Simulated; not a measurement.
# Mo: Eliashberg function

Mo (space group Im3̄m, No. 229); a = 3.159 Å. Computed with PBE: phonons by linear response on 4 × 4 × 4 wavevectors.

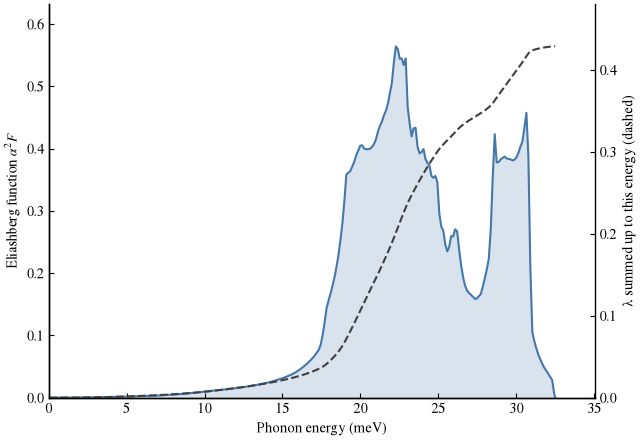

α²F counts the phonons at each energy, weighted by how strongly they scatter electrons at the Fermi level; λ is twice the integral of α²F(ω)/ω. The dashed line ends at λ = 0.43. Phonons under 22.5 meV supply half of it. The logarithmic mean of the phonon energies, weighted by the coupling, is 22.2 meV. With μ* = 0.1 for the Coulomb repulsion the Allen–Dynes formula turns these numbers into a superconducting transition near 2 K, an estimate that depends strongly on λ and μ*. The measured transition lies at 0.92 K.

Measured cost: 6.9 min on 8 threads of Intel Xeon at 2.70GHz, shared host (DFPT phonons and electron-phonon coupling, PBE, Mo, 1 atom, k-mesh 16×16×16, cutoff 979.6 eV, q-mesh 4×4×4).
